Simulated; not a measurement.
# Molecular dynamics of CH8BNSn (part 1 of 2)

CH8BNSn, computed with RKS BLYP-d3bjatm/def2-SVP.

The geometry comes from this level: PBE0-D4/def2-TZVP. Figures and captions count atoms from 1; the log counts them from 0 in places.

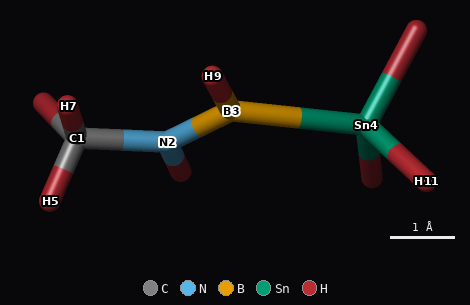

Figure 1. The structure as given in the input (stick view, seen at a tilt; atoms are numbered from 1 in the order of the input). Sticks mark near contacts. Bond lengths as drawn: B–H 1.20 Å, B–N 1.38 Å, B–Sn 2.25 Å, C–H 1.09 Å, C–N 1.45 Å, H–N 1.01 Å and H–Sn 1.71 to 1.72 Å.

### Results in brief

| quantity | value |
| --- | --- |
| outcome | finished |
| mean temperature over the second half | 679 K |
| trajectory | 20 steps, 40 fs |
| ensemble | nvt_langevin |
| temperature in the input | 1000 K |
| time step | 2 fs |
| potential energy (last step) | −9158.0364 eV |
| mean-field energy (last step) | −9157.5608 eV |
| dispersion energy (last step) | −0.4756 eV |
| SCF solution under orbital rotations (last step) | stable |
| largest force (length of the vector) (last step) | 5.940 eV/Å |
| dipole moment (last step) | 2.40 D |
| hardware | 4 threads of Arm Neoverse V2, 23 GiB of memory available, shared host |
| wall time | 23 s (CPU time 85 s) |
| peak memory | 0.15 GiB |

### Remarks

So short a trajectory is not equilibrated. The logged temperature at the start can lie below the typed one, since it is counted over all degrees of freedom. The temperature stays far from the 1000 K of the thermostat over the second half: the run isn't equilibrated.

### The input
```yaml
crystal:
  periodic: [false, false, false]
  atoms:
    - {symbol: C, position_ang: [-0.412641, 2.153273, 0.345639]}
    - {symbol: N, position_ang: [-0.415402, 0.709876, 0.228367]}
    - {symbol: B, position_ang: [0.614526, -0.080518, -0.242990]}
    - {symbol: Sn, position_ang: [0.358403, -2.310784, -0.325803]}
    - {symbol: H, position_ang: [-0.558677, 2.466653, 1.383382]}
    - {symbol: H, position_ang: [-1.204412, 2.601618, -0.261450]}
    - {symbol: H, position_ang: [0.547305, 2.534839, 0.000055]}
    - {symbol: H, position_ang: [-1.278143, 0.284388, 0.533793]}
    - {symbol: H, position_ang: [1.624453, 0.459278, -0.596928]}
    - {symbol: H, position_ang: [0.485950, -2.944511, -1.911273]}
    - {symbol: H, position_ang: [1.507070, -3.156509, 0.621126]}
    - {symbol: H, position_ang: [-1.191331, -2.772804, 0.260085]}
basis:
  gaussian: {orbitals: def2-SVP}
hamiltonian: {xc: {name: BLYP}, dispersion: d3bjatm}
md: {timestep: 2 fs, n_steps: 20, ensemble: nvt_langevin, temperature: 1000, initial_velocities: maxwell_boltzmann, friction: 0.01, seed: 943}
```

Launch command:
```bash
dft run in.yaml --threads 4 --pin off --events-out ev --progress --plain --max-ram 10444MiB
```

### The program's output
```
Functional definition: BLYP
  name "BLYP"
  cite "Becke, Phys. Rev. A 38, 3098 (1988) doi:10.1103/PhysRevA.38.3098"
  cite "Lee, Yang & Parr, Phys. Rev. B 37, 785 (1988) doi:10.1103/PhysRevB.37.785"
  parameter beta = 0.0042
  parameter a = 0.04918
  parameter b = 0.132
  parameter c = 0.2533
  parameter d = 0.349
  exchange = b88_x(beta = beta)
  correlation = lyp_c(a = a, b = b, c = c, d = d)
1239 factors; their error is unknown
mean field evaluation 1: about -9149.7714 eV, gradient 6.1e1 eV
mean field evaluation 2: about -9120.4983 eV, gradient 1.2e2 eV
mean field evaluation 4: about -9158.8808 eV, gradient 9.3e0 eV
mean field evaluation 8: about -9159.0978 eV, gradient 1.7e-1 eV
mean field evaluation 16: about -9159.0587 eV, gradient 1.7e-4 eV
mean field -9159.05874958 eV, -336.5892008140 hartree, gradient 2.4e-5 eV, S^2 0.000000; 0 other end points of the search recorded, 0 dependent functions left out
the calculation of the forces begins
reference -9159.05914152 eV, -336.5892152177 hartree; 24, 24 occupied and 84, 84 virtual orbitals, 1239 factors
md step     0: t =     0.00 fs  T =   916.7 K  F+E_penalty+E_count = -9159.53545374 eV  E_kin = 1.421860 eV  (29 SCF iters)
these checks for a lower state are left out or cut short: starts, cluster_reference, orbital_swaps, neighbouring_geometries, increment
1239 factors; their error is unknown
mean field -9158.75858167 eV, -336.5781698467 hartree, gradient 2.4e-5 eV, S^2 0.000000; 0 other end points of the search recorded, 0 dependent functions left out
[... from here on the field's lines of each further geometry are left out, up to the last ...]
md step     1: t =     2.00 fs  T =   767.6 K  F+E_penalty+E_count = -9159.23286618 eV  E_kin = 1.190705 eV  (29 SCF iters, 5 dispersion substeps)
md step     2: t =     4.00 fs  T =   600.5 K  F+E_penalty+E_count = -9158.92992599 eV  E_kin = 0.931436 eV  (29 SCF iters, 5 dispersion substeps)
md step     3: t =     6.00 fs  T =   524.1 K  F+E_penalty+E_count = -9158.75970756 eV  E_kin = 0.812895 eV  (29 SCF iters, 5 dispersion substeps)
md step     4: t =     8.00 fs  T =   568.4 K  F+E_penalty+E_count = -9158.79674508 eV  E_kin = 0.881710 eV  (30 SCF iters, 5 dispersion substeps)
md step     5: t =    10.00 fs  T =   778.2 K  F+E_penalty+E_count = -9158.98661292 eV  E_kin = 1.207042 eV  (29 SCF iters, 5 dispersion substeps)
md step     6: t =    12.00 fs  T =   879.6 K  F+E_penalty+E_count = -9158.86611441 eV  E_kin = 1.364304 eV  (30 SCF iters, 5 dispersion substeps)
md step     7: t =    14.00 fs  T =   766.2 K  F+E_penalty+E_count = -9158.67501350 eV  E_kin = 1.188393 eV  (28 SCF iters, 5 dispersion substeps)
md step     8: t =    16.00 fs  T =   617.0 K  F+E_penalty+E_count = -9158.57483278 eV  E_kin = 0.956972 eV  (31 SCF iters, 5 dispersion substeps)
md step     9: t =    18.00 fs  T =   657.5 K  F+E_penalty+E_count = -9158.67390159 eV  E_kin = 1.019832 eV  (30 SCF iters, 5 dispersion substeps)
md step    10: t =    20.00 fs  T =   719.2 K  F+E_penalty+E_count = -9158.74097188 eV  E_kin = 1.115537 eV  (31 SCF iters, 5 dispersion substeps)
md step    11: t =    22.00 fs  T =   654.4 K  F+E_penalty+E_count = -9158.51665231 eV  E_kin = 1.015078 eV  (30 SCF iters, 5 dispersion substeps)
md step    12: t =    24.00 fs  T =   701.8 K  F+E_penalty+E_count = -9158.55063291 eV  E_kin = 1.088559 eV  (30 SCF iters, 5 dispersion substeps)
md step    13: t =    26.00 fs  T =   736.5 K  F+E_penalty+E_count = -9158.68210201 eV  E_kin = 1.142359 eV  (30 SCF iters, 5 dispersion substeps)
md step    14: t =    28.00 fs  T =   603.4 K  F+E_penalty+E_count = -9158.46842111 eV  E_kin = 0.935876 eV  (30 SCF iters, 5 dispersion substeps)
md step    15: t =    30.00 fs  T =   659.3 K  F+E_penalty+E_count = -9158.37312990 eV  E_kin = 1.022663 eV  (29 SCF iters, 5 dispersion substeps)
md step    16: t =    32.00 fs  T =   740.4 K  F+E_penalty+E_count = -9158.51849701 eV  E_kin = 1.148460 eV  (29 SCF iters, 5 dispersion substeps)
md step    17: t =    34.00 fs  T =   772.1 K  F+E_penalty+E_count = -9158.44788259 eV  E_kin = 1.197575 eV  (28 SCF iters, 5 dispersion substeps)
md step    18: t =    36.00 fs  T =   847.6 K  F+E_penalty+E_count = -9158.55420006 eV  E_kin = 1.314663 eV  (28 SCF iters, 5 dispersion substeps)
md step    19: t =    38.00 fs  T =   628.1 K  F+E_penalty+E_count = -9158.31475582 eV  E_kin = 0.974214 eV  (30 SCF iters, 5 dispersion substeps)
the calculation of the forces begins
reference -9157.56077945 eV, -336.5341514270 hartree; 24, 24 occupied and 84, 84 virtual orbitals, 1239 factors
1239 factors; their error is unknown
mean field evaluation 192: about -9157.5603 eV, gradient 2.3e-1 eV
mean field -9157.56038465 eV, -336.5341369185 hartree, gradient 2.3e-5 eV, S^2 0.000000; 1 other end points of the search recorded, 0 dependent functions left out
the calculation of the forces begins
reference -9157.56077945 eV, -336.5341514270 hartree; 24, 24 occupied and 84, 84 virtual orbitals, 1239 factors
md step    20: t =    40.00 fs  T =   405.1 K  F+E_penalty+E_count = -9158.03597508 eV  E_kin = 0.628283 eV  (30 SCF iters, 5 dispersion substeps)
```

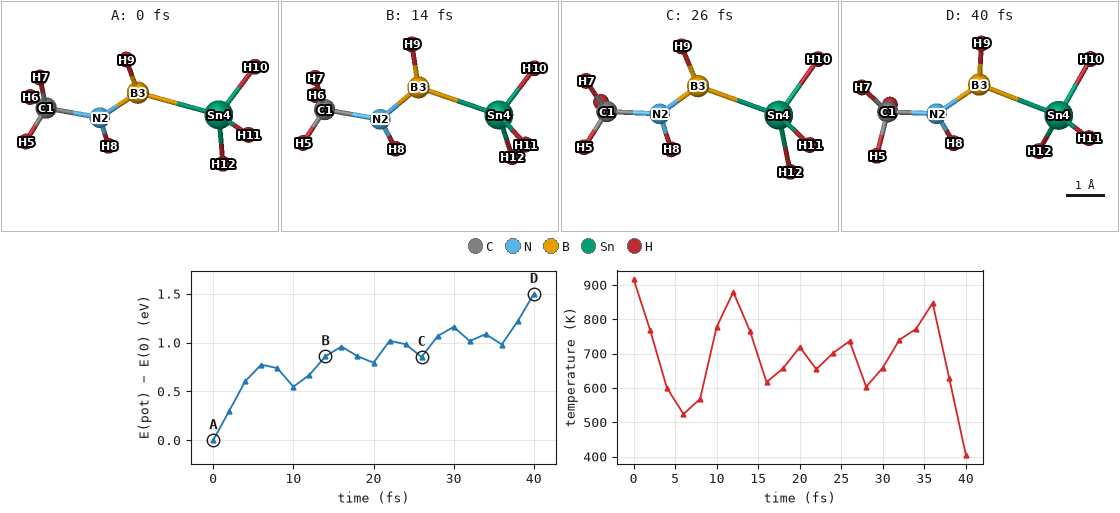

Figure 2. Frames of the molecular dynamics (ball-and-stick, seen at a tilt) above the curves, on which the letters mark them. The trajectory kept here has 21 frames over 40 fs. The temperature starts at 917 K, ranges from 405 to 917 K and averages 679 K over the second half. The potential energy ends 1.499 eV above its first value. After an unweighted best fit of the last frame on the first, the root-mean-square displacement is 0.49 Å, and H12 has moved furthest (0.85 Å).

```
Total energy: -9158.03636987 eV, -336.5516290528 hartree
Atom 0 at    -0.652084     2.015327     0.237673 Å, force    -2.463140     0.870933     2.740917 eV/Å
Atom 1 at    -0.138935     0.735915     0.340086 Å, force     3.008466    -5.007887    -1.076814 eV/Å
Atom 2 at     0.967374    -0.162910    -0.018432 Å, force    -0.088569     1.002842     0.291442 eV/Å
Atom 3 at     0.334137    -2.383375    -0.356194 Å, force    -0.577890     2.143160    -1.069447 eV/Å
Atom 4 at    -1.410570     1.978470     1.180265 Å, force     1.045121     1.296241    -1.788189 eV/Å
Atom 5 at    -1.248872     2.052214    -0.670097 Å, force    -0.481858     0.776746    -0.639427 eV/Å
Atom 6 at     0.056620     2.824268     0.342328 Å, force     0.551691     0.657622    -0.045818 eV/Å
Atom 7 at    -0.940657     0.111764     0.414434 Å, force    -0.298106    -0.209703     0.140566 eV/Å
Atom 8 at     2.212843     0.043631    -0.257366 Å, force    -1.362083     0.455504     0.313851 eV/Å
Atom 9 at     1.286945    -2.781812    -1.763142 Å, force    -0.324725    -0.204242    -0.147047 eV/Å
Atom 10 at     0.949006    -3.369505     0.809133 Å, force    -0.016816    -1.059638     0.972767 eV/Å
Atom 11 at    -1.480738    -2.071487    -0.724130 Å, force     1.007908    -0.721579     0.307199 eV/Å
Dipole moment:    -0.315312     0.363352     0.132287 e Å
```

### Trajectory as extended XYZ (Å, eV, eV/Å), 21 frames, from step=0 to step=20
```
12
Properties=species:S:1:pos:R:3:forces:R:3 step=0 time_fs=0.0 energy=-9159.53545 temperature=916.7
C    -0.4126    2.1533    0.3456   -0.0124  -0.0420   0.0019
N    -0.4154    0.7099    0.2284    0.1742   0.0252  -0.0666
B     0.6145   -0.0805   -0.2430    0.1744  -0.2548  -0.0895
Sn    0.3584   -2.3108   -0.3258    0.0372   0.1267  -0.0039
H    -0.5587    2.4667    1.3834   -0.0922   0.2182   0.5304
H    -1.2044    2.6016   -0.2615   -0.4146   0.2853  -0.2900
H     0.5473    2.5348    0.0001    0.4630   0.2432  -0.1620
H    -1.2781    0.2844    0.5338   -0.6013  -0.2872   0.2137
H     1.6245    0.4593   -0.5969    0.3328   0.1394  -0.1202
H     0.4859   -2.9445   -1.9113    0.0251  -0.1507  -0.3262
H     1.5071   -3.1565    0.6211    0.2341  -0.1940   0.1930
H    -1.1913   -2.7728    0.2601   -0.3203  -0.1094   0.1195
12
Properties=species:S:1:pos:R:3:forces:R:3 step=1 time_fs=2.0 energy=-9159.23287 temperature=767.6
C    -0.4398    2.1588    0.3338    0.3986  -0.3310  -3.4148
N    -0.3844    0.6891    0.2314   -2.9947   1.8751   1.1183
B     0.6216   -0.0543   -0.2195    2.5906  -1.9403  -1.2821
Sn    0.3572   -2.3113   -0.3255   -1.1059  -0.1659  -0.3844
H    -0.6260    2.4894    1.2932   -0.5051   0.7736   2.9254
H    -1.2532    2.6459   -0.3293    0.9251  -0.7111   0.4770
H     0.5718    2.5114    0.0225   -0.4129   0.2359   0.0041
H    -1.2748    0.2426    0.5209    0.4133   0.1489  -0.1077
H     1.7037    0.3904   -0.6179   -0.4787   0.1184   0.2355
H     0.4855   -2.9697   -1.9681    0.0399   0.1105   0.3547
H     1.4810   -3.1128    0.6643    0.3419  -0.3776   0.2772
H    -1.3199   -2.8384    0.2236    0.7879   0.2634  -0.2031
12
Properties=species:S:1:pos:R:3:forces:R:3 step=2 time_fs=4.0 energy=-9158.92993 temperature=600.5
C    -0.4675    2.1612    0.3136    0.8192   0.2467  -1.2249
N    -0.3633    0.6688    0.2357   -4.3899   3.7896   1.5546
B     0.6392   -0.0322   -0.1985    4.2662  -3.4019  -2.1452
Sn    0.3554   -2.3125   -0.3255   -1.4082  -0.4218  -0.4543
H    -0.7011    2.5356    1.3089   -0.0545  -0.1105   0.8141
H    -1.2674    2.6613   -0.3587    1.0089  -0.9465   0.3592
H     0.5848    2.5001    0.0502   -1.0285   0.2392   0.0501
H    -1.2466    0.2156    0.4972    0.0788  -0.0517   0.0382
H     1.7585    0.3195   -0.6383   -0.8354   0.3133   0.4608
H     0.4822   -2.9773   -2.0092    0.0852   0.2230   0.7114
H     1.4674   -3.0921    0.7271    0.1752  -0.3398   0.0987
H    -1.4166   -2.8926    0.1749    1.2830   0.4603  -0.2629
12
Properties=species:S:1:pos:R:3:forces:R:3 step=3 time_fs=6.0 energy=-9158.75971 temperature=524.1
C    -0.4905    2.1634    0.2925    1.1892   0.0437   2.0502
N    -0.3555    0.6553    0.2435   -3.0118   4.5109   0.9640
B     0.6742   -0.0202   -0.1865    3.4248  -3.5831  -1.9223
Sn    0.3534   -2.3145   -0.3255   -1.1654  -0.6707  -0.1729
H    -0.7627    2.5797    1.3553    0.4123  -0.9338  -1.2391
H    -1.2376    2.6387   -0.3596   -0.0784  -0.3789  -0.6010
H     0.5584    2.5046    0.0869   -0.6850   0.3544  -0.1398
H    -1.2075    0.1947    0.4814   -1.0109  -0.6020   0.3703
H     1.7745    0.2607   -0.6529   -0.4442   0.6402   0.3965
H     0.4883   -2.9677   -2.0233    0.1519   0.2096   0.7833
H     1.4626   -3.0906    0.8151   -0.1854  -0.1392  -0.3057
H    -1.4596   -2.9342    0.0981    1.4029   0.5490  -0.1835
12
Properties=species:S:1:pos:R:3:forces:R:3 step=4 time_fs=8.0 energy=-9158.79674 temperature=568.4
C    -0.5096    2.1663    0.2829    1.2094  -1.0046   3.4209
N    -0.3561    0.6520    0.2519   -1.7811   3.0578   0.3662
B     0.7243   -0.0204   -0.1835    0.3492  -2.7723  -0.7560
Sn    0.3506   -2.3164   -0.3265   -0.6963  -0.7648   0.2395
H    -0.8015    2.5931    1.3461    0.3711  -1.0065  -1.3861
H    -1.2138    2.6005   -0.3742   -1.1438   0.2963  -1.5393
H     0.5094    2.5149    0.1215    0.3158   0.6056  -0.3977
H    -1.2129    0.1549    0.4814   -0.2049  -0.1112   0.1509
H     1.7711    0.2364   -0.6572    0.5770   0.9696   0.0205
H     0.5107   -2.9471   -2.0086    0.2223   0.1063   0.6177
H     1.4445   -3.0993    0.9079   -0.4558   0.0441  -0.6823
H    -1.4312   -2.9631    0.0126    1.2371   0.5798  -0.0542
12
Properties=species:S:1:pos:R:3:forces:R:3 step=5 time_fs=10.0 energy=-9158.98661 temperature=778.2
C    -0.5287    2.1689    0.2864    0.3040  -1.2072   0.6284
N    -0.3605    0.6577    0.2614   -0.8168   0.9923  -0.0461
B     0.7775   -0.0319   -0.1779   -2.3346  -1.6944   0.2209
Sn    0.3483   -2.3178   -0.3279    0.0852  -0.6470   0.6437
H    -0.8371    2.5661    1.2722   -0.1440  -0.3036   0.2372
H    -1.2386    2.5784   -0.4488   -0.0666  -0.2230  -0.3986
H     0.4802    2.5353    0.1283    0.4916   0.5891  -0.3950
H    -1.2337    0.1091    0.4894    1.0409   0.7612  -0.1749
H     1.7886    0.2516   -0.6603    1.1072   1.0885  -0.1889
H     0.5532   -2.9317   -1.9759    0.2943  -0.0164   0.3172
H     1.4062   -3.1227    0.9880   -0.5858   0.1982  -0.9548
H    -1.3397   -2.9682   -0.0657    0.6245   0.4622   0.1110
```
